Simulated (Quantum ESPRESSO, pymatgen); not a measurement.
**Ba2CaMoO6: is the PBEsol cell converged?**

A determination of Ba2CaMoO6 (doi:10.1016/j.jssc.2011.11.007, 2012; from the Crystallography Open Database) has the symmetry Fm-3m by its coordinates and, in the standard setting, a = 8.3801 Å; the temperature isn't stated. No second independent entry passed a screen for date, conditions and known doubts. An edge of 8.37823 Å at 300 K is reported in arxiv:2011.00103. The calculations give a static lattice, without the thermal and zero-point expansion that the measured cell holds, so a cell somewhat smaller than measured can be the better one. Before PBEsol is judged against this, how far do numerical settings move its result?

Main program and level: Quantum ESPRESSO 7.5; plane-wave DFT, scalar-relativistic, without spin-orbit coupling; levels PBEsol, program as each step says.

### 1. Starting point

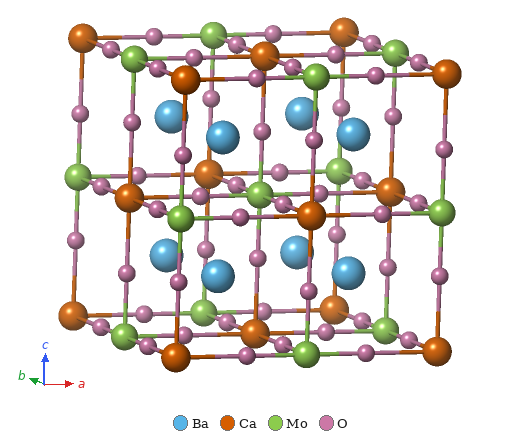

Start, viewed slightly off an axis; barium blue, calcium orange, molybdenum green, oxygen pink. This picture shows the conventional cell, with its axes. Some periodic images of atoms are drawn too.

### 2. PBEsol, the base run (Quantum ESPRESSO, GBRV 1.5 ultrasoft)

PBEsol is the base level; it sets the cell against which the other runs are read. The cutoff is 544 eV.

pw.in reads:

```
&control
  calculation = 'vc-relax'
  pseudo_dir = './'
  outdir = './tmp'
  disk_io = 'none'
  tstress = .true.
  tprnfor = .true.
  forc_conv_thr = 3.89e-04
  etot_conv_thr = 1.0e-4
  nstep = 60
/
&system
  ibrav = 0
  nat = 10
  ntyp = 4
  ecutwfc = 40
  ecutrho = 240
  occupations = 'smearing'
  smearing = 'fd'
  degauss = 0.00367
/
&electrons
  conv_thr = 5.0e-08
  mixing_beta = 0.4
  electron_maxstep = 120
/
&ions
/
&cell
  press_conv_thr = 0.15
/
ATOMIC_SPECIES
  Ba 137.327 ba_pbesol_v1.uspp.F.UPF
  Ca 40.078 ca_pbesol_v1.uspp.F.UPF
  Mo 95.950 mo_pbesol_v1.uspp.F.UPF
  O 15.999 o_pbesol_v1.2.uspp.F.UPF
CELL_PARAMETERS angstrom
  0.00000000 4.19005650 4.19005650
  4.19005650 0.00000000 4.19005650
  4.19005650 4.19005650 0.00000000
ATOMIC_POSITIONS crystal
  Ba 0.25000000 0.25000000 0.25000000
  Ba 0.75000000 0.75000000 0.75000000
  Ca 0.00000000 0.00000000 0.00000000
  Mo 0.50000000 0.50000000 0.50000000
  O 0.72814000 0.27186000 0.27186000
  O 0.27186000 0.72814000 0.27186000
  O 0.27186000 0.72814000 0.72814000
  O 0.72814000 0.27186000 0.72814000
  O 0.27186000 0.27186000 0.72814000
  O 0.72814000 0.72814000 0.27186000
K_POINTS automatic
  6 6 6 0 0 0
```

Run with:

```sh
OMP_NUM_THREADS=1 mpirun -n 4 pw.x -nk 4 -in pw.in > pw.x.log
```

What it wrote:

```text
Program PWSCF v.7.5 starts

     This program is part of the open-source Quantum ESPRESSO suite
     for quantum simulation of materials; please cite
         "P. Giannozzi et al., J. Phys.:Condens. Matter 21 395502 (2009);
         "P. Giannozzi et al., J. Phys.:Condens. Matter 29 465901 (2017);
         "P. Giannozzi et al., J. Chem. Phys. 152 154105 (2020);
          URL
     in publications or presentations arising from this work. More details at

     Parallel version (MPI & OpenMP), running on       4 processor cores
     Number of MPI processes:                 4
     Threads/MPI process:                     1

     MPI processes distributed on     1 nodes
     12115 MiB available memory on the printing compute node when the environment starts

     Current dimensions of program PWSCF are:
     Max number of different atomic species (ntypx) = 10
     Max number of k-points (npk) =  40000
     Max angular momentum in pseudopotentials (lmaxx) =  4
     Message from routine setup:
     using ibrav=0 with symmetry is DISCOURAGED, use correct ibrav instead

     K-points division:     npool     =       4
     Subspace diagonalization in iterative solution of the eigenvalue problem:
     a serial algorithm will be used

     G-vector sticks info
     --------------------
     sticks:   dense  smooth     PW     G-vecs:    dense   smooth      PW
     Sum        2077    1393    397                62487    34015    5209

     Using Slab Decomposition

     bravais-lattice index     =            0
     lattice parameter (alat)  =      11.1978  a.u.
     unit-cell volume          =     992.8559 (a.u.)^3
     number of atoms/cell      =           10
     number of atomic types    =            4
     number of electrons       =        80.00
     number of Kohn-Sham states=           48
     kinetic-energy cutoff     =      40.0000  Ry
     charge density cutoff     =     240.0000  Ry
     scf convergence threshold =      5.0E-08
     mixing beta               =       0.4000
     number of iterations used =            8  plain     mixing
     energy convergence thresh.=      1.0E-04
     force convergence thresh. =      3.9E-04
     press convergence thresh. =      1.5E-01
     Exchange-correlation= SLA  PW   PSX  PSC
                           (   1   4  10   8   0   0   0)
     nstep                     =           60

     celldm(1)=  11.197827  celldm(2)=   0.000000  celldm(3)=   0.000000
     celldm(4)=   0.000000  celldm(5)=   0.000000  celldm(6)=   0.000000

     crystal axes: (cart. coord. in units of alat)
               a(1) = (   0.000000   0.707107   0.707107 )
               a(2) = (   0.707107   0.000000   0.707107 )
               a(3) = (   0.707107   0.707107   0.000000 )

     reciprocal axes: (cart. coord. in units 2 pi/alat)
               b(1) = ( -0.707107  0.707107  0.707107 )
               b(2) = (  0.707107 -0.707107  0.707107 )
               b(3) = (  0.707107  0.707107 -0.707107 )

     PseudoPot. # 1 for Ba read from file:
     ./ba_pbesol_v1.uspp.F.UPF
     Pseudo is Ultrasoft + core correction, Zval = 10.0
     Generated by new atomic code, or converted to UPF format
     Using radial grid of  907 points,  7 beta functions with:
                l(1) =   0
                l(2) =   0
                l(3) =   1
                l(4) =   1
                l(5) =   2
                l(6) =   2
                l(7) =   3
     Q(r) pseudized with  6 coefficients,  rinner =    1.700   1.700   1.700
                                                       1.700   1.700   1.700
                                                       1.700

     PseudoPot. # 2 for Ca read from file:
     ./ca_pbesol_v1.uspp.F.UPF
     Pseudo is Ultrasoft + core correction, Zval = 10.0
     Generated by new atomic code, or converted to UPF format
     Using radial grid of  845 points,  6 beta functions with:
                l(1) =   0
                l(2) =   0
                l(3) =   1
[...]
Q(r) pseudized with  8 coefficients,  rinner =    1.500   1.500   1.500
                                                       1.500   1.500

     PseudoPot. # 3 for Mo read from file:
     ./mo_pbesol_v1.uspp.F.UPF
     Pseudo is Ultrasoft + core correction, Zval = 14.0
     Generated by new atomic code, or converted to UPF format
     Using radial grid of  889 points,  6 beta functions with:
[...]
Q(r) pseudized with  6 coefficients,  rinner =    1.000   1.000   1.000
                                                       1.000   1.000

     PseudoPot. # 4 for O  read from file:
     ./o_pbesol_v1.2.uspp.F.UPF
     Pseudo is Ultrasoft + core correction, Zval =  6.0
     Generated by new atomic code, or converted to UPF format
     Using radial grid of  737 points,  5 beta functions with:
[...]
Q(r) pseudized with  8 coefficients,  rinner =    0.900   0.900   0.900
                                                       0.900   0.900

     atomic species   valence    mass     pseudopotential
     Ba               10.00   137.32700     Ba( 1.00)
     Ca               10.00    40.07800     Ca( 1.00)
     Mo               14.00    95.95000     Mo( 1.00)
     O                 6.00    15.99900     O ( 1.00)

[...]
Using radial grid of  889 points,  6 beta functions with:
[...]
Q(r) pseudized with  6 coefficients,  rinner =    1.000   1.000   1.000
                                                       1.000   1.000

     PseudoPot. # 4 for O  read from file:
     ./o_pbesol_v1.2.uspp.F.UPF
     Pseudo is Ultrasoft + core correction, Zval =  6.0
     Generated by new atomic code, or converted to UPF format
     Using radial grid of  737 points,  5 beta functions with:
                l(1) =   0
                l(2) =   0
                l(3) =   1
                l(4) =   1
                l(5) =   2
     Q(r) pseudized with  8 coefficients,  rinner =    0.900   0.900   0.900
                                                       0.900   0.900

     atomic species   valence    mass     pseudopotential
     Ba               10.00   137.32700     Ba( 1.00)
     Ca               10.00    40.07800     Ca( 1.00)
     Mo               14.00    95.95000     Mo( 1.00)
     O                 6.00    15.99900     O ( 1.00)

     48 Sym. Ops., with inversion, found

   Cartesian axes

     site n.     atom                  positions (alat units)
         1        Ba     tau(   1) = (   0.3522044   0.3522044   0.3522044  )
         2        Ba     tau(   2) = (   1.0566132   1.0566132   1.0566132  )
         3        Ca     tau(   3) = (  -0.0000000  -0.0000000   0.0000000  )
         4        Mo     tau(   4) = (   0.7044088   0.7044088   0.7044088  )
         5        O      tau(   5) = (   0.3808729   0.7044088   0.7044088  )
         6        O      tau(   6) = (   0.7044088   0.3808729   0.7044088  )
         7        O      tau(   7) = (   1.0279447   0.7044088   0.7044088  )
         8        O      tau(   8) = (   0.7044088   1.0279447   0.7044088  )
         9        O      tau(   9) = (   0.7044088   0.7044088   0.3808729  )
        10        O      tau(  10) = (   0.7044088   0.7044088   1.0279447  )

     number of k points=    16  Fermi-Dirac smearing, width (Ry)=  0.0037
     [... k-point list left out ...]

     Dense  grid:    61719 G-vectors     FFT dimensions: (  60,  60,  60)

     Smooth grid:    33487 G-vectors     FFT dimensions: (  45,  45,  45)

     Estimated max dynamical RAM per process >     181.84 MB

     Estimated total dynamical RAM >     682.17 MB

     Check: negative core charge=   -0.000003

     Initial potential from superposition of free atoms

     starting charge      79.9662, renormalised to      80.0000

[...]
Starting wfcs are   73 randomized atomic wfcs

[...]
per-process dynamical memory:   105.9 Mb

     Self-consistent Calculation

[...]
total energy              =    -549.05366658 Ry
[...]
iteration #  8     ecut=    40.00 Ry     beta= 0.40
     Davidson diagonalization with overlap
     ethr =  8.52E-08,  avg # of iterations =  2.2

[...]
total cpu time spent up to now is      199.5 secs

     total energy              =    -549.05367968 Ry
     estimated scf accuracy    <       0.00000087 Ry

     iteration #  9     ecut=    40.00 Ry     beta= 0.40
     Davidson diagonalization with overlap
     ethr =  1.09E-09,  avg # of iterations =  4.0

[...]
total cpu time spent up to now is      204.2 secs

     total energy              =    -549.05368013 Ry
     estimated scf accuracy    <       0.00000014 Ry

     iteration # 10     ecut=    40.00 Ry     beta= 0.40
     Davidson diagonalization with overlap
     ethr =  1.72E-10,  avg # of iterations =  2.1

     negative rho (up, down):  1.781E-01 0.000E+00

     total cpu time spent up to now is      208.1 secs

     total energy              =    -549.05368011 Ry
     estimated scf accuracy    <       0.00000015 Ry

     iteration # 11     ecut=    40.00 Ry     beta= 0.40
     Davidson diagonalization with overlap
     ethr =  1.72E-10,  avg # of iterations =  3.5

     negative rho (up, down):  1.781E-01 0.000E+00

     total cpu time spent up to now is      211.8 secs

     total energy              =    -549.05368014 Ry
     estimated scf accuracy    <          4.0E-09 Ry

     iteration # 12     ecut=    40.00 Ry     beta= 0.40
     Davidson diagonalization with overlap
     ethr =  4.98E-12,  avg # of iterations =  3.5

     negative rho (up, down):  1.781E-01 0.000E+00

     total cpu time spent up to now is      216.1 secs

     End of self-consistent calculation
     [... eigenvalues left out ...]
     the Fermi energy is    10.3953 ev

!    total energy              =    -549.05368014 Ry
     estimated scf accuracy    <          1.7E-10 Ry
     smearing contrib. (-TS)   =      -0.00000000 Ry
     internal energy E=F+TS    =    -549.05368014 Ry

     The total energy is F=E-TS. E is the sum of the following terms:
     one-electron contribution =    -150.94875559 Ry
     hartree contribution      =     121.34051782 Ry
     xc contribution           =    -129.78874164 Ry
     ewald contribution        =    -389.65670072 Ry

     convergence has been achieved in  12 iterations

     negative rho (up, down):  1.781E-01 0.000E+00

     Forces acting on atoms (cartesian axes, Ry/au):

[...]
atom    6 type  4   force =     0.00000000    0.00006825   -0.00000000
     atom    7 type  4   force =    -0.00006825   -0.00000000    0.00000000
     atom    8 type  4   force =     0.00000000   -0.00006825   -0.00000000
     atom    9 type  4   force =     0.00000000   -0.00000000    0.00006825
     atom   10 type  4   force =     0.00000000   -0.00000000   -0.00006825

     Total force =     0.000167     Total SCF correction =     0.000000

     Computing stress (Cartesian axis) and pressure

     negative rho (up, down):  1.781E-01 0.000E+00
          total   stress  (Ry/bohr**3)                   (kbar)     P=       -0.22
  -0.00000152   0.00000000  -0.00000000           -0.22        0.00       -0.00
   0.00000000  -0.00000152  -0.00000000            0.00       -0.22       -0.00
  -0.00000000   0.00000000  -0.00000152           -0.00        0.00       -0.22

     Message from routine punch:
     Nothing written, as per user request (disk_io='none')

     [... timings left out ...]
=------------------------------------------------------------------------------=
   JOB DONE.
=------------------------------------------------------------------------------=
```

Wall time 3.7 min (4 MPI ranks of Arm Neoverse N1, shared host); peak memory 0.91 GiB; 15 min of CPU time.

Step by step:

| step | energy less that of the first step (eV) | largest force (eV/Å) | volume (Å³) |
| --- | --- | --- | --- |
| 1 | 0.0000 | 0.3359 | 147.13 |
| 2 | -0.0115 | 0.1159 | 146.64 |
| 3 | -0.0163 | 0.0110 | 145.53 |
| 4 | -0.0163 | 0.0019 | 145.45 |
| 5 | -0.0154 | 0.0018 | 145.45 |

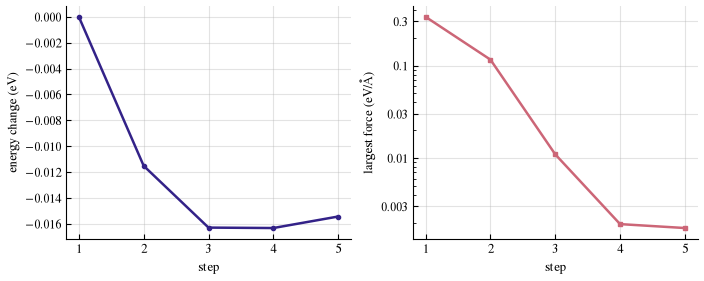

Energy and largest force along the relaxation.

| conventional cell, symmetrised | before | after | change |
| --- | --- | --- | --- |
| a (Å) | 8.380 | 8.348 | -0.4 % |
| b (Å) | 8.380 | 8.348 | -0.4 % |
| c (Å) | 8.380 | 8.348 | -0.4 % |
| volume (Å³/atom) | 14.71 | 14.54 | -1.1 % |

The atoms that moved most (Å, as changes of fractional coordinates times the final cell):

| atom | dx | dy | dz | length |
| --- | --- | --- | --- | --- |
| O7 | 0.013 | 0.000 | 0.000 | 0.013 |
| O8 | 0.000 | 0.013 | 0.000 | 0.013 |
| O10 | 0.000 | 0.000 | 0.013 | 0.013 |
| O5 | -0.013 | 0.000 | 0.000 | 0.013 |
| O9 | 0.000 | 0.000 | -0.013 | 0.013 |
| O6 | 0.000 | -0.013 | 0.000 | 0.013 |

Final coordinates:

```cif
data_structure
_symmetry_space_group_name_H-M 'P 1'
_symmetry_Int_Tables_number 1
_cell_length_a 5.9030
_cell_length_b 5.9030
_cell_length_c 5.9030
_cell_angle_alpha 60.000
_cell_angle_beta 60.000
_cell_angle_gamma 60.000
_cell_volume 145.45
loop_
_atom_site_label
_atom_site_type_symbol
_atom_site_fract_x
_atom_site_fract_y
_atom_site_fract_z
_atom_site_occupancy
Ba1 Ba 0.25000 0.25000 0.25000 1
Ba2 Ba 0.75000 0.75000 0.75000 1
Ca3 Ca 0.00000 0.00000 0.00000 1
Mo4 Mo 0.50000 0.50000 0.50000 1
O5 O 0.72965 0.27035 0.27035 1
O6 O 0.27035 0.72965 0.27035 1
O7 O 0.27035 0.72965 0.72965 1
O8 O 0.72965 0.27035 0.72965 1
O9 O 0.27035 0.27035 0.72965 1
O10 O 0.72965 0.72965 0.27035 1
```

Quantum ESPRESSO ends a cell relaxation with one calculation on a basis chosen anew, whose energy isn't comparable with those of the walk. The program keeps the symmetry of the start, so no distortion to lower symmetry was tested.

Conventional cell: a = 8.3481 Å (-0.38 %); volume 14.545 Å³ an atom.

PBEsol: volume error -1.1 %.

### 3. PBEsol, k-mesh 3×3×3

This run takes the base input with another k-mesh, to see whether the cell has converged in Brillouin-zone sampling.

pw.in: that of step 2 with these lines changed.

```diff
@@ -52,2 +52,2 @@
 K_POINTS automatic
-  6 6 6 0 0 0
+  3 3 3 0 0 0
```

What it wrote:

```text
[banner, memory and clock lines left out]
Program PWSCF v.7.5 starts

          URL

     Message from routine setup:
     using ibrav=0 with symmetry is DISCOURAGED, use correct ibrav instead

     G-vector sticks info

     bravais-lattice index     =            0
     lattice parameter (alat)  =      11.1978  a.u.
     unit-cell volume          =     992.8559 (a.u.)^3
     number of atoms/cell      =           10
[...]
Computing stress (Cartesian axis) and pressure

     negative rho (up, down):  1.781E-01 0.000E+00
          total   stress  (Ry/bohr**3)                   (kbar)     P=       -0.20
[...]
-0.00000000  -0.00000138   0.00000000           -0.00       -0.20        0.00
  -0.00000000   0.00000000  -0.00000138           -0.00        0.00       -0.20

     Message from routine punch:
     Nothing written, as per user request (disk_io='none')

     [... timings left out ...]
[key lines of the parts left out:]
!    total energy              =    -549.05302673 Ry
the Fermi energy is    10.3523 ev
convergence has been achieved in  12 iterations
```

It took 99 s on 4 MPI ranks; peak memory 0.87 GiB; 6.6 min of CPU time.

Conventional cell: a = 8.3488 Å (-0.37 %); volume 14.548 Å³ an atom.

PBEsol, k-mesh 3×3×3: volume error -1.1 %, against -1.1 % for PBEsol; the edges move by 0.01 % at most.

### 4. PBEsol, cutoff 735 eV

This run takes the base input with another plane-wave cutoff, for wavefunctions and density alike. Stress converges more slowly with the basis than energy does, so cells feel a low cutoff first.

pw.in: that of step 3 with these lines changed.

```diff
@@ -15,4 +15,4 @@
   ntyp = 4
-  ecutwfc = 40
-  ecutrho = 240
+  ecutwfc = 54
+  ecutrho = 324
   occupations = 'smearing'
@@ -52,2 +52,2 @@
 K_POINTS automatic
-  3 3 3 0 0 0
+  6 6 6 0 0 0
```

What it wrote:

```text
[banner, memory and clock lines left out]
Program PWSCF v.7.5 starts

          URL

     Message from routine setup:
     using ibrav=0 with symmetry is DISCOURAGED, use correct ibrav instead

     G-vector sticks info

     bravais-lattice index     =            0
     lattice parameter (alat)  =      11.1978  a.u.
     unit-cell volume          =     992.8559 (a.u.)^3
     number of atoms/cell      =           10
[...]
Computing stress (Cartesian axis) and pressure

     negative rho (up, down):  1.763E-01 0.000E+00
          total   stress  (Ry/bohr**3)                   (kbar)     P=       -0.19
[...]
0.00000000  -0.00000126   0.00000000            0.00       -0.19        0.00
  -0.00000000   0.00000000  -0.00000126           -0.00        0.00       -0.19

     Message from routine punch:
     Nothing written, as per user request (disk_io='none')

     [... timings left out ...]
[key lines of the parts left out:]
!    total energy              =    -549.05857688 Ry
the Fermi energy is    10.4110 ev
convergence has been achieved in  12 iterations
```

It took 6.4 min on 4 MPI ranks; peak memory 1.2 GiB.

Conventional cell: a = 8.3456 Å (-0.41 %); volume 14.532 Å³ an atom.

PBEsol, cutoff 735 eV: volume error -1.2 %, against -1.1 % for PBEsol; the edges move by 0.03 % at most.

### 5. PBEsol, cutoff 408 eV

This run takes the base input with another plane-wave cutoff, for wavefunctions and density alike. Stress converges more slowly with the basis than energy does, so cells feel a low cutoff first.

pw.in: that of step 4 with these lines changed.

```diff
@@ -15,4 +15,4 @@
   ntyp = 4
-  ecutwfc = 54
-  ecutrho = 324
+  ecutwfc = 30
+  ecutrho = 180
   occupations = 'smearing'
```

What it wrote:

```text
[banner, memory and clock lines left out]
Program PWSCF v.7.5 starts

          URL

     Message from routine setup:
     using ibrav=0 with symmetry is DISCOURAGED, use correct ibrav instead

     G-vector sticks info

     bravais-lattice index     =            0
     lattice parameter (alat)  =      11.1978  a.u.
     unit-cell volume          =     992.8559 (a.u.)^3
     number of atoms/cell      =           10
[...]
Computing stress (Cartesian axis) and pressure

     negative rho (up, down):  1.794E-01 0.000E+00
          total   stress  (Ry/bohr**3)                   (kbar)     P=      -18.06
[...]
-0.00000000  -0.00012278  -0.00000000           -0.00      -18.06       -0.00
   0.00000000  -0.00000000  -0.00012278            0.00       -0.00      -18.06

     Message from routine punch:
     Nothing written, as per user request (disk_io='none')

     [... timings left out ...]
[key lines of the parts left out:]
!    total energy              =    -548.98975923 Ry
the Fermi energy is    10.8417 ev
convergence has been achieved in  12 iterations
```

Run time: 2.2 min. Hardware: 4 MPI ranks; peak memory 0.71 GiB; 8.8 min of CPU time.

Conventional cell: a = 8.2462 Å (-1.60 %); volume 14.019 Å³ an atom.

The last calculation, on a fresh basis, leaves -1.81 GPa. So large a residue means that the walk and the final basis disagree, and the cell can't be trusted at this setting.

PBEsol, cutoff 408 eV: volume error -4.7 %, against -1.1 % for PBEsol; the edges move by 1.22 % at most.

It is left out of the comparison.

[end of part 1 of 2]

[Logs are printed without paths, hosts, clocks, repeated set-up lines and the standing remarks that a program may print on its own settings, such as how far it seeks lower states.]

[Hosts, paths, dates, database ids (printed as entryN), source tags and the programs' standing remarks are cut or masked in the printed files.]

[Quantum ESPRESSO's closing line is left out.]
